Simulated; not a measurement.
The system is EuAl2Si2, space group P-3m1.

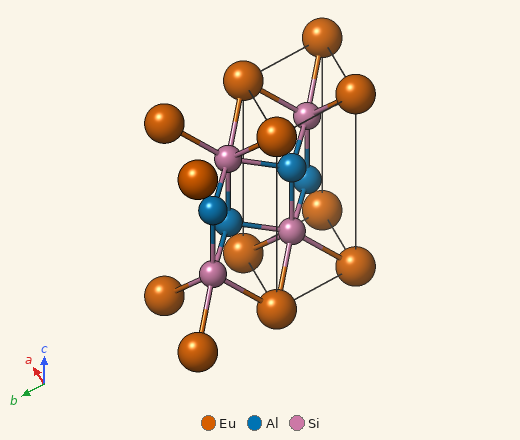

The structure (europium orange, aluminium blue, silicon pink). Bonds to atoms that aren't drawn are left out. 1×2×1 cells are drawn. Some periodic images of atoms are drawn too.

The structure is trigonal, space group P-3m1 (No. 164). Conventional cell: a = 4.181 Å, b = 4.181 Å, c = 7.259 Å, α = 90.00°, β = 90.00°, γ = 120.00°. Nearest to Eu lie 6 Si at 3.07 Å. Nearest to Al lie 4 Si at 2.54 to 2.67 Å. Si has 4 Al at 2.54 to 2.67 Å and 3 Eu at 3.07 Å nearest. Farther neighbours are not listed.

```
Eu Al Si
1.0
     4.18100    0.00000    0.00000
    -2.09050    3.62085    0.00000
     0.00000    0.00000    7.25900
Eu Al Si
1 2 2
Direct
  0.00000 0.00000 0.00000
  0.33333 0.66667 0.62980
  0.66667 0.33333 0.37020
  0.33333 0.66667 0.26170
  0.66667 0.33333 0.73830
```

Level of theory: LDA with U = 6 eV on Eu f; plane-wave spin-polarised DFT, collinear, default PAW files, self-consistent single point. Run with cutoff 420 eV, 10×10×5 k-mesh, Fermi-Dirac occupations, smearing width 0.1 eV, initial order ferro +, supercell matrix ([1, 0, 0], [0, 1, 0], [0, 0, 1]), starting moments 7 0 0 0 0 μB. The run is spin-polarised. Functional: LDA with U = 6 eV on Eu f. The cell is a database entry; whether it is the phase that this substance takes at low temperature was not checked, so the results belong to this structure alone. The 4f shell is half filled, so it carries no orbital moment to first order.

What does the calculation give for the site moment?

By Hund's rule a half-filled 4f shell holds seven parallel spins, so Eu carries about 7 μB. The site moments add up to 6.81 μB, near the cell's 7.02 μB; the rest lies between the atoms. Symmetry leaves 3 kinds of site among the 5 atoms, and equivalent atoms carry values of equal size. Of the site moment by atom, the largest in size is 6.87 μB, on Eu1.

Site moment by atom:

| atom | site moment (μB) |
| --- | --- |
| Eu1 | 6.87 |
| Al2 | -0.01 |
| Al3 | -0.01 |
| Si4 | -0.02 |
| Si5 | -0.02 |

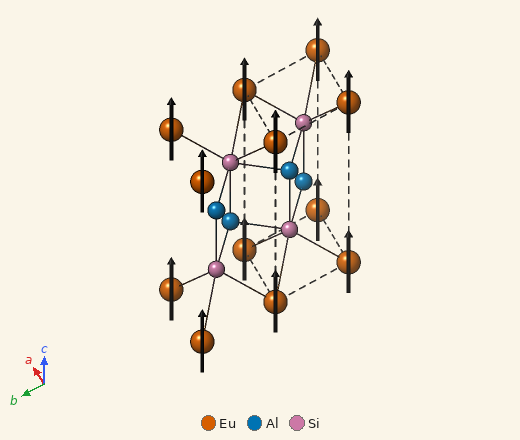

Site moment as arrows, the longest 6.87 μB. Up and down stand for the sign. Arrows give size and sign along the axis of quantisation, drawn up and down the page.

Measured cost: 8 s on 8 threads of Arm Neoverse V2, shared host (SCF, LDA+U, spin-polarised, EuAl2Si2, 5 atoms, k-mesh 10×10×5, cutoff 420 eV).

[Logs and program files are shortened in this print: banners, set-up blocks, solver, clock and traceback lines can be left out without a mark of their own.]

[Logs are printed without paths, hosts, clocks, repeated set-up lines and the standing remarks that a program may print on its own settings, such as how far it seeks lower states.]

[Hosts, paths, dates, database ids (printed as entryN), source tags and the programs' standing remarks are cut or masked in the printed files.]

[Where a cell is said to come from a database of computed structures, the database is the Materials Project.]
